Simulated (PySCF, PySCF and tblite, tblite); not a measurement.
# PhCF2CH3 (C₈H₈F₂): conformers and averaged spectra, part 2 of 3

PySCF and tblite. Atoms count from 0. Earlier steps stand in the parts before.

### Step 9. Couplings, conformer 1: B3LYP/pcJ-1+pcSseg-1

Job settings and geometry (Å):

```
{"job": {"xc": "B3LYP", "basis": {"default": "pcSseg-1", "H": "pcJ-1", "F": "pcJ-1"}, "nuclei": ["H", "F", "P", "Si", "B"], "kind": "j"}, "charge": 0, "multiplicity": 1}
C      2.490745     0.063226     0.533021
C      1.590120     0.070536    -0.678323
F      1.847616     1.193980    -1.404233
F      1.918676    -0.986578    -1.472260
C      0.115874     0.013887    -0.350904
C     -0.533068    -1.217907    -0.250970
C     -1.880941    -1.269543     0.097779
C     -2.585037    -0.092395     0.346674
C     -1.938467     1.138588     0.241364
C     -0.591038     1.193095    -0.107846
H      2.329157    -0.853640     1.114962
H      3.537778     0.108582     0.201383
H      2.270285     0.930436     1.169417
H      0.020234    -2.135400    -0.460717
H     -2.385787    -2.235736     0.169421
H     -3.642336    -0.133950     0.618681
H     -2.488772     2.063998     0.426724
H     -0.083797     2.155139    -0.205827
```

Output:

```text
coarse grid: 15824 points
cycle   1  E = -509.1418546214  dE =  1.454e+00  |g| = 8.035e-01  |ddm| = 3.922e+00
cycle   2  E = -509.0297606787  dE =  1.121e-01  |g| = 1.192e+00  |ddm| = 1.451e+00
cycle   3  E = -509.2579267086  dE = -2.282e-01  |g| = 1.180e-01  |ddm| = 8.853e-01
cycle   4  E = -509.2604648316  dE = -2.538e-03  |g| = 5.957e-02  |ddm| = 1.599e-01
cycle   5  E = -509.2612906339  dE = -8.258e-04  |g| = 1.998e-02  |ddm| = 6.780e-02
cycle   6  E = -509.2613918775  dE = -1.012e-04  |g| = 4.434e-03  |ddm| = 1.981e-02
cycle   7  E = -509.2613965955  dE = -4.718e-06  |g| = 8.401e-04  |ddm| = 4.797e-03
final grid: 155848 points
cycle   8  E = -509.3470281415  dE = -1.137e-04  |g| = 7.300e-03  |ddm| = 3.537e-02
cycle   9  E = -509.3470203036  dE =  7.838e-06  |g| = 1.001e-02  |ddm| = 1.417e-02
cycle  10  E = -509.3470389611  dE = -1.866e-05  |g| = 9.356e-04  |ddm| = 8.499e-03
cycle  11  E = -509.3470390895  dE = -1.285e-07  |g| = 3.360e-04  |ddm| = 9.846e-04
cycle  12  E = -509.3470391104  dE = -2.087e-08  |g| = 9.330e-05  |ddm| = 2.985e-04
cycle  13  E = -509.3470391123  dE = -1.918e-09  |g| = 3.795e-05  |ddm| = 1.264e-04
cycle  14  E = -509.3470391127  dE = -3.736e-10  |g| = 8.822e-06  |ddm| = 4.273e-05
converged SCF energy = -509.3470391127

Indirect spin-spin couplings (Hz)
  i      j    bonds     total        FC       PSO       DSO        SD
  2 F    3 F    2    214.510    36.754   101.798    -0.245    76.203
  2 F   10 H    3     41.751    43.425     0.476    -1.994    -0.156
  2 F   11 H    3      7.553     7.934    -0.042     0.130    -0.470
  2 F   12 H    3      2.334     1.738     0.902     0.056    -0.362
  2 F   13 H    4     -1.895    -1.294     0.840    -1.186    -0.255
  2 F   14 H    5      1.209     1.336     0.949    -1.035    -0.040
  2 F   15 H    6     -0.806    -0.682     0.802    -0.894    -0.033
  2 F   16 H    5      0.286     0.289     0.488    -0.561     0.070
  2 F   17 H    4      2.255     1.986    -1.286     1.611    -0.057
  3 F   10 H    3      2.258     1.668     0.894     0.053    -0.357
  3 F   11 H    3      7.663     8.045    -0.040     0.128    -0.471
  3 F   12 H    3     41.878    43.546     0.481    -1.991    -0.158
  3 F   13 H    4      2.477     2.304    -1.435     1.674    -0.066
  3 F   14 H    5      0.209     0.227     0.475    -0.555     0.062
  3 F   15 H    6     -0.677    -0.529     0.794    -0.897    -0.045
  3 F   16 H    5      1.223     1.341     0.954    -1.045    -0.028
  3 F   17 H    4     -1.837    -1.221     0.806    -1.210    -0.212
 10 H   11 H    2    -13.687   -13.599     2.100    -2.188         -
 10 H   12 H    2    -15.197   -15.139     2.056    -2.114         -
 10 H   13 H    5      0.173     0.003    -1.032     1.203         -
 11 H   12 H    2    -13.732   -13.647     2.093    -2.179         -
 11 H   13 H    5     -0.349    -0.231     0.665    -0.783         -
 11 H   15 H    7     -0.449    -0.291     0.798    -0.956         -
 11 H   17 H    5     -0.357    -0.244     0.637    -0.750         -
 12 H   17 H    5      0.207     0.006    -1.168     1.369         -
 13 H   14 H    3      8.776     8.962    -0.022    -0.164         -
 13 H   15 H    4      0.805     1.104     1.400    -1.699         -
 13 H   16 H    5      0.386     0.696     1.430    -1.740         -
 13 H   17 H    4      1.550     1.875     1.496    -1.821         -
 14 H   15 H    3      8.306     8.538     0.165    -0.398         -
 14 H   16 H    4      0.801     1.122     1.478    -1.798         -
 14 H   17 H    5      0.391     0.701     1.430    -1.740         -
 15 H   16 H    3      8.292     8.524     0.165    -0.397         -
 15 H   17 H    4      0.796     1.096     1.400    -1.699         -
 16 H   17 H    3      8.778     8.966    -0.023    -0.164         -
```

Wall time 82 s (1 thread of Intel Xeon Platinum 8488C, shared host); peak memory 1.2 GiB.

Key values: HOMO -7.31 eV, LUMO -0.78 eV; dipole 2.34 D.

### Step 10. Couplings, conformer 2: B3LYP/pcJ-1+pcSseg-1

Job settings and geometry (Å):

```
{"job": {"xc": "B3LYP", "basis": {"default": "pcSseg-1", "H": "pcJ-1", "F": "pcJ-1"}, "nuclei": ["H", "F", "P", "Si", "B"], "kind": "j"}, "charge": 0, "multiplicity": 1}
C      2.539894    -0.537356     0.506962
C      1.604763     0.556455     0.064621
F      1.805363     1.648532     0.860462
F      1.969234     0.955479    -1.190335
C      0.124873     0.244399     0.051907
C     -0.750558     1.266274    -0.332241
C     -2.121856     1.039921    -0.366216
C     -2.633407    -0.211044    -0.016298
C     -1.766284    -1.230720     0.365888
C     -0.389901    -1.003867     0.399792
H      3.564283    -0.144934     0.461825
H      2.319841    -0.843413     1.537561
H      2.462091    -1.405557    -0.159932
H     -0.345167     2.243012    -0.603987
H     -2.798133     1.843483    -0.666885
H     -3.710982    -0.389248    -0.042112
H     -2.160141    -2.211849     0.640736
H      0.277329    -1.813248     0.701267
```

Output:

```text
coarse grid: 15824 points
cycle   1  E = -509.1375533297  dE =  1.454e+00  |g| = 8.105e-01  |ddm| = 3.967e+00
cycle   2  E = -509.0222797283  dE =  1.153e-01  |g| = 1.207e+00  |ddm| = 1.426e+00
cycle   3  E = -509.2555520005  dE = -2.333e-01  |g| = 1.163e-01  |ddm| = 8.691e-01
cycle   4  E = -509.2580191870  dE = -2.467e-03  |g| = 5.862e-02  |ddm| = 1.550e-01
cycle   5  E = -509.2588092659  dE = -7.901e-04  |g| = 2.051e-02  |ddm| = 6.723e-02
cycle   6  E = -509.2589173173  dE = -1.081e-04  |g| = 4.339e-03  |ddm| = 2.030e-02
cycle   7  E = -509.2589217866  dE = -4.469e-06  |g| = 8.739e-04  |ddm| = 4.516e-03
final grid: 155848 points
cycle   8  E = -509.3445162143  dE = -1.165e-04  |g| = 8.516e-03  |ddm| = 4.425e-02
cycle   9  E = -509.3445050757  dE =  1.114e-05  |g| = 1.187e-02  |ddm| = 1.557e-02
cycle  10  E = -509.3445306549  dE = -2.558e-05  |g| = 1.058e-03  |ddm| = 9.117e-03
cycle  11  E = -509.3445308361  dE = -1.812e-07  |g| = 3.661e-04  |ddm| = 1.083e-03
cycle  12  E = -509.3445308616  dE = -2.551e-08  |g| = 1.313e-04  |ddm| = 3.694e-04
cycle  13  E = -509.3445308659  dE = -4.272e-09  |g| = 4.181e-05  |ddm| = 1.553e-04
cycle  14  E = -509.3445308663  dE = -4.702e-10  |g| = 8.443e-06  |ddm| = 4.682e-05
converged SCF energy = -509.3445308663

Indirect spin-spin couplings (Hz)
  i      j    bonds     total        FC       PSO       DSO        SD
  2 F    3 F    2    250.499    67.234   102.360    -0.203    81.108
  2 F   10 H    3     11.187    11.775    -0.243     0.198    -0.543
  2 F   11 H    3      0.740     0.088     0.931     0.041    -0.319
  2 F   12 H    3     40.757    42.174     0.696    -1.989    -0.125
  2 F   14 H    5      0.497     0.493     0.469    -0.613     0.147
  2 F   15 H    6     -1.177    -1.224     0.807    -0.863     0.104
  2 F   16 H    5      1.058     1.166     0.933    -0.924    -0.117
  2 F   17 H    4     -1.453    -1.353     1.195    -0.731    -0.564
  3 F   10 H    3     10.654    11.252    -0.250     0.184    -0.531
  3 F   11 H    3     40.823    42.246     0.690    -1.990    -0.122
  3 F   12 H    3      1.077     0.426     0.915     0.067    -0.331
  3 F   13 H    4     -0.354    -0.371    -1.105     1.058     0.063
  3 F   14 H    5      0.578     0.558     0.491    -0.623     0.153
  3 F   15 H    6     -1.280    -1.351     0.809    -0.860     0.122
  3 F   16 H    5      1.058     1.162     0.928    -0.910    -0.122
  3 F   17 H    4     -1.474    -1.408     1.207    -0.679    -0.594
 10 H   11 H    2    -14.609   -14.542     2.065    -2.131         -
 10 H   12 H    2    -14.711   -14.647     2.056    -2.120         -
 11 H   12 H    2    -13.932   -13.894     2.137    -2.175         -
 11 H   13 H    5     -0.186    -0.012     0.963    -1.138         -
 11 H   14 H    6     -0.162    -0.001     0.746    -0.907         -
 11 H   15 H    7     -0.169    -0.032     0.594    -0.731         -
 11 H   17 H    5      0.172    -0.195    -1.873     2.241         -
 12 H   13 H    5     -0.189    -0.012     0.984    -1.161         -
 12 H   14 H    6     -0.164    -0.001     0.755    -0.918         -
 12 H   15 H    7     -0.168    -0.030     0.598    -0.735         -
 12 H   17 H    5      0.160    -0.225    -1.954     2.339         -
 13 H   14 H    3      8.941     9.131    -0.047    -0.143         -
 13 H   15 H    4      0.808     1.107     1.394    -1.692         -
 13 H   16 H    5      0.396     0.707     1.427    -1.739         -
 13 H   17 H    4      1.579     1.905     1.497    -1.823         -
 14 H   15 H    3      8.209     8.432     0.173    -0.396         -
 14 H   16 H    4      0.838     1.159     1.480    -1.800         -
 14 H   17 H    5      0.372     0.686     1.433    -1.747         -
 15 H   16 H    3      8.390     8.627     0.166    -0.403         -
 15 H   17 H    4      0.721     1.021     1.408    -1.708         -
 16 H   17 H    3      8.698     8.883    -0.045    -0.140         -
```

It took 78 s on 1 thread of Intel Xeon Platinum 8488C, shared host; peak memory 1.2 GiB.

This run: HOMO -7.30 eV, LUMO -0.87 eV; dipole 2.27 D.

### Step 11. The ensemble: properties at WP04/pcSseg-1 in chloroform

Job settings and geometry (Å):

```
{"job": {"study": "conf", "smiles": "CC(F)(F)c1ccccc1", "search": {"seed": 1678, "n_embed": 90, "ff_keep": 14, "window": 3.0, "nmax": 7, "temps": [250, 273.15, 298.15, 323.15, 373.15], "t_ref": 298.15, "order": 0.002, "geom": true}, "level": {"nmr": {"xc": "WP04", "basis": "pcSseg-1", "solvent": "chloroform"}, "sp": {"xc": "PBE0", "basis": "def2-SVPD", "solvent": "chloroform"}, "j": {"xc": "B3LYP", "basis": {"default": "pcSseg-1", "H": "pcJ-1", "F": "pcJ-1"}, "nuclei": ["H", "F", "P", "Si", "B"], "top": 4}}, "kind": "conf"}, "charge": 0, "multiplicity": 1}
C      2.490745     0.063226     0.533021
C      1.590120     0.070536    -0.678323
F      1.847616     1.193980    -1.404233
F      1.918676    -0.986578    -1.472260
C      0.115874     0.013887    -0.350904
C     -0.533068    -1.217907    -0.250970
C     -1.880941    -1.269543     0.097779
C     -2.585037    -0.092395     0.346674
C     -1.938467     1.138588     0.241364
C     -0.591038     1.193095    -0.107846
H      2.329157    -0.853640     1.114962
H      3.537778     0.108582     0.201383
H      2.270285     0.930436     1.169417
H      0.020234    -2.135400    -0.460717
H     -2.385787    -2.235736     0.169421
H     -3.642336    -0.133950     0.618681
H     -2.488772     2.063998     0.426724
H     -0.083797     2.155139    -0.205827
```

Output:

```text
conformer  sym    E(xTB)   E(DFT)   G(298.15 K)  weight  dipole/D
    1     Cs      0.000    0.000    0.000   0.7941    2.890
    2     Cs      1.026    0.690    0.800   0.2059    2.871

mean shielding (ppm) by class
class atoms           250 K   273.15 K   298.15 K   323.15 K   373.15 K
  0 C  0            142.985    143.114     143.24    143.354     143.55
  1 C  1             42.062     42.099     42.136     42.169     42.225
  2 F  2,3          292.093    291.758    291.431    291.137    290.631
  3 C  4             28.145     28.176     28.207     28.235     28.283
  4 C  5,9           41.396     41.371     41.347     41.326     41.289
  5 C  6,8           38.741     38.742     38.743     38.743     38.744
  6 C  7              36.97     36.952     36.934     36.918      36.89
  7 H  10,11,12      29.685      29.68     29.674     29.669      29.66
  8 H  13,17         24.086     24.084     24.083     24.081     24.078
  9 H  14,16         24.165     24.165     24.164     24.164     24.164
 10 H  15            24.165     24.164     24.163     24.163     24.162
```

The search (ETKDG and KDG, MMFF94s, GFN2-xTB) embedded 90 structures, kept 2 distinct ones after the force field and 2 after xTB; 2 were carried on (window 3.0 kcal/mol at the search's own energies). Energies: PBE0/def2-SVPD in chloroform with D3(BJ).

Conformer by conformer (298 K):

| no. | group | mirror pair | ΔE xTB | ΔE DFT | ΔG | weight (%) | μ (D) | F2–C1–C4–C5 (°) | A, B, C (GHz) |
| --- | --- | --- | --- | --- | --- | --- | --- | --- | --- |
| 1 | Cs | no | 0.00 | 0.00 | 0.00 | 79.4 | 2.89 | 147 | 2.73, 0.95, 0.82 |
| 2 | Cs | no | 1.03 | 0.69 | 0.80 | 20.6 | 2.87 | 55 | 2.75, 0.95, 0.81 |

Energies in kcal/mol. ΔG holds xTB vibrations and rotation, symmetry numbers and mirror pairs.

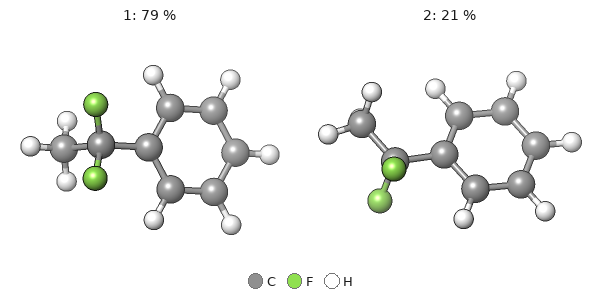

Conformers, most populated first.

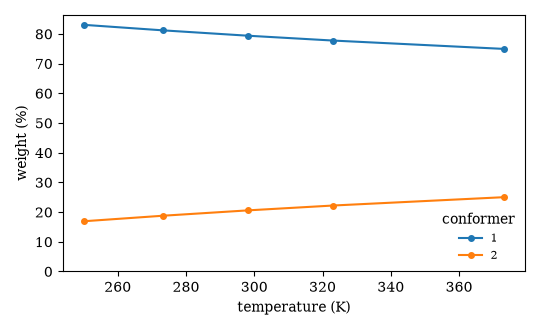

Weights against temperature.

Other ways of weighting, at the same temperature:

| scheme | 1 | 2 | mean μ (D) |
| --- | --- | --- | --- |
| DFT free energy | 79 | 21 | 2.89 |
| DFT energy, symmetry counted | 76 | 24 | 2.88 |
| DFT energy alone | 76 | 24 | 2.88 |
| xTB energy, symmetry counted | 85 | 15 | 2.89 |
| xTB free energy | 87 | 13 | 2.89 |
| lowest conformer only | 100 | 0 | 2.89 |
| equal weights | 50 | 50 | 2.88 |
| conformers found from three starts alone | 100 | 0 | 2.89 |

Shifts against references run at the same level (¹H TMS 31.55, ¹³C TMS 173.1, ¹⁹F CFCl3 180.0 ppm of shielding), by class of atoms, at 298 K:

| atoms | environment | no. 1 | no. 2 | average | measured |
| --- | --- | --- | --- | --- | --- |
| C4 | substituted aromatic carbon | 145.3 | 143.6 | 144.9 | – |
| C7 | aromatic CH | 136.0 | 137.0 | 136.2 | – |
| C6, C8 | aromatic CH | 134.4 | 134.3 | 134.4 | – |
| C5, C9 | aromatic CH | 131.5 | 132.8 | 131.8 | – |
| C1 | fully substituted sp3 carbon bonded to 2 F, on an aromatic ring | 131.4 | 129.4 | 131.0 | – |
| C0 | methyl carbon | 31.3 | 24.3 | 29.9 | – |
| H13, H17 | hydrogen on an aromatic CH | 7.44 | 7.54 | 7.46 | – |
| H15 | hydrogen on an aromatic CH | 7.38 | 7.41 | 7.38 | – |
| H14, H16 | hydrogen on an aromatic CH | 7.38 | 7.40 | 7.38 | – |
| H10, H11, H12 | hydrogen on a methyl carbon | 1.81 | 2.12 | 1.87 | – |
| F2, F3 | fluorine of a CF2 group | -115.2 | -97.2 | -111.5 | -87.7 |

Measured: G. Saielli, R. Bini, A. Bagno, Computational 19F NMR. 2. Organic compounds, RSC Adv. 2014, ESI (exp. from Berger-Braun-Kalinowski 1994 and Everett 1995).

Couplings (Hz, B3LYP/pcJ-1+pcSseg-1; one pair named for each class), from conformers that hold 100 % of the weight:

| pair | bonds | no. 1 | no. 2 | average |
| --- | --- | --- | --- | --- |
| F2–F3 | 2 | 214.5 | 250.5 | 221.9 |
| H10–H11 | 2 | -14.2 | -14.4 | -14.2 |
| F2–H10 | 3 | 17.2 | 17.5 | 17.3 |
| H13–H14 | 3 | 8.8 | 8.8 | 8.8 |
| H14–H15 | 3 | 8.3 | 8.3 | 8.3 |
| H13–H17 | 4 | 1.6 | 1.6 | 1.6 |
| H14–H16 | 4 | 0.8 | 0.8 | 0.8 |
| H13–H15 | 4 | 0.8 | 0.8 | 0.8 |

Effective distances for nuclear Overhauser effects, ⟨r⁻⁶⟩^(−1/6) over all pairs of two classes (Å): H14···H15 2.49; H13···H14 2.78; H10···H13 3.26.

### Step 12. Shieldings, conformer 1: PBE0/pcSseg-1 in acetone

Job settings and geometry (Å):

```
{"job": {"xc": "PBE0", "basis": "pcSseg-1", "solvent": "acetone", "kind": "nmr", "pop": false}, "charge": 0, "multiplicity": 1}
C      2.490745     0.063226     0.533021
C      1.590120     0.070536    -0.678323
F      1.847616     1.193980    -1.404233
F      1.918676    -0.986578    -1.472260
C      0.115874     0.013887    -0.350904
C     -0.533068    -1.217907    -0.250970
C     -1.880941    -1.269543     0.097779
C     -2.585037    -0.092395     0.346674
C     -1.938467     1.138588     0.241364
C     -0.591038     1.193095    -0.107846
H      2.329157    -0.853640     1.114962
H      3.537778     0.108582     0.201383
H      2.270285     0.930436     1.169417
H      0.020234    -2.135400    -0.460717
H     -2.385787    -2.235736     0.169421
H     -3.642336    -0.133950     0.618681
H     -2.488772     2.063998     0.426724
H     -0.083797     2.155139    -0.205827
```

Output:

```text
coarse grid: 15824 points
cycle   1  E = -508.5892787777  dE =  1.550e+00  |g| = 7.312e-01  |ddm| = 4.039e+00
cycle   2  E = -508.5222771491  dE =  6.700e-02  |g| = 1.005e+00  |ddm| = 1.200e+00
cycle   3  E = -508.6865257876  dE = -1.642e-01  |g| = 8.582e-02  |ddm| = 6.943e-01
cycle   4  E = -508.6879056849  dE = -1.380e-03  |g| = 4.026e-02  |ddm| = 1.101e-01
cycle   5  E = -508.6882808170  dE = -3.751e-04  |g| = 1.075e-02  |ddm| = 4.298e-02
cycle   6  E = -508.6883086639  dE = -2.785e-05  |g| = 3.033e-03  |ddm| = 1.080e-02
cycle   7  E = -508.6883108931  dE = -2.229e-06  |g| = 5.011e-04  |ddm| = 2.884e-03
final grid: 155848 points
cycle   8  E = -508.7613657807  dE = -5.337e-05  |g| = 7.740e-03  |ddm| = 4.836e-02
cycle   9  E = -508.7613628784  dE =  2.902e-06  |g| = 9.172e-03  |ddm| = 1.585e-02
cycle  10  E = -508.7613803968  dE = -1.752e-05  |g| = 1.106e-03  |ddm| = 7.899e-03
cycle  11  E = -508.7613805865  dE = -1.897e-07  |g| = 2.359e-04  |ddm| = 1.039e-03
cycle  12  E = -508.7613805948  dE = -8.288e-09  |g| = 8.349e-05  |ddm| = 2.134e-04
cycle  13  E = -508.7613805963  dE = -1.526e-09  |g| = 2.872e-05  |ddm| = 1.025e-04
cycle  14  E = -508.7613805965  dE = -2.046e-10  |g| = 7.506e-06  |ddm| = 3.217e-05
converged SCF energy = -508.7613805965

GIAO shielding tensors (ppm)
atom      isotropic    diamagn.    paramagn.     s11        s22        s33       span
  0 C      154.303     251.006     -96.702    136.497    143.470    182.943     46.446
  1 C       59.091     238.291    -179.200     44.425     52.580     80.268     35.843
  2 F      295.067     475.255    -180.188    201.667    336.058    347.476    145.809
  3 F      296.896     475.250    -178.354    204.815    336.971    348.901    144.086
  4 C       39.216     266.547    -227.331    -53.029     13.624    157.054    210.083
  5 C       53.938     249.469    -195.530    -51.582     33.678    179.719    231.301
  6 C       49.965     253.875    -203.910    -60.066     32.065    177.897    237.963
  7 C       48.495     253.987    -205.492    -62.518     30.192    177.812    240.330
  8 C       49.878     253.870    -203.992    -60.295     32.042    177.887    238.182
  9 C       53.700     249.583    -195.883    -51.871     33.526    179.444    231.315
 10 H       29.619      29.788      -0.169     25.478     28.833     34.545      9.066
 11 H       29.154      27.091       2.063     25.955     26.162     35.345      9.390
 12 H       29.587      29.825      -0.238     25.365     28.886     34.510      9.145
 13 H       23.438      32.161      -8.723     19.094     22.152     29.067      9.973
 14 H       23.453      29.576      -6.123     19.816     24.137     26.404      6.589
 15 H       23.468      28.979      -5.511     20.077     24.303     26.024      5.947
 16 H       23.448      29.596      -6.148     19.820     24.116     26.408      6.588
 17 H       23.445      32.130      -8.684     19.165     22.126     29.045      9.880
```

Wall time 36 s (1 thread of Intel Xeon Platinum 8488C, shared host); peak memory 1.2 GiB.

In short: HOMO -7.54 eV, LUMO -0.60 eV; dipole 2.88 D.

### Step 13. Single-point energy, conformer 1: TPSS/def2-SVP in acetone

The job, as its differences from that of step 12:

```diff
@@ -1,2 +1,2 @@
-{"job": {"xc": "PBE0", "basis": "pcSseg-1", "solvent": "acetone", "kind": "nmr", "pop": false}, "charge": 0, "multiplicity": 1}
+{"job": {"xc": "TPSS", "basis": "def2-SVP", "solvent": "acetone", "kind": "sp"}, "charge": 0, "multiplicity": 1}
 C      2.490745     0.063226     0.533021
```

Output:

```text
coarse grid: 71816 points
cycle   1  E = -508.9381945932  dE =  1.147e+00  |g| = 8.098e-01  |ddm| = 5.141e+00
cycle   2  E = -508.7512119335  dE =  1.870e-01  |g| = 1.317e+00  |ddm| = 1.931e+00
cycle   3  E = -509.0610937039  dE = -3.099e-01  |g| = 1.621e-01  |ddm| = 1.253e+00
cycle   4  E = -509.0670677236  dE = -5.974e-03  |g| = 5.918e-02  |ddm| = 2.441e-01
cycle   5  E = -509.0678490512  dE = -7.813e-04  |g| = 2.706e-02  |ddm| = 9.272e-02
cycle   6  E = -509.0680503545  dE = -2.013e-04  |g| = 5.881e-03  |ddm| = 3.266e-02
cycle   7  E = -509.0680589669  dE = -8.612e-06  |g| = 1.554e-03  |ddm| = 8.471e-03
final grid: 155848 points
cycle   8  E = -509.0682115315  dE =  6.960e-07  |g| = 2.420e-03  |ddm| = 6.581e-03
cycle   9  E = -509.0682084364  dE =  3.095e-06  |g| = 4.158e-03  |ddm| = 6.535e-03
cycle  10  E = -509.0682129184  dE = -4.482e-06  |g| = 5.025e-04  |ddm| = 4.352e-03
cycle  11  E = -509.0682129831  dE = -6.466e-08  |g| = 9.671e-05  |ddm| = 5.763e-04
cycle  12  E = -509.0682129855  dE = -2.463e-09  |g| = 1.489e-05  |ddm| = 1.254e-04
cycle  13  E = -509.0682129856  dE = -5.139e-11  |g| = 4.391e-06  |ddm| = 1.752e-05
converged SCF energy = -509.0682129856
```

Wall time 20 s (1 thread of Intel Xeon Platinum 8488C, shared host); peak memory 0.94 GiB.

Key values: HOMO -6.39 eV, LUMO -1.17 eV; dipole 2.56 D.

(Part 2 of 3 ends here.)
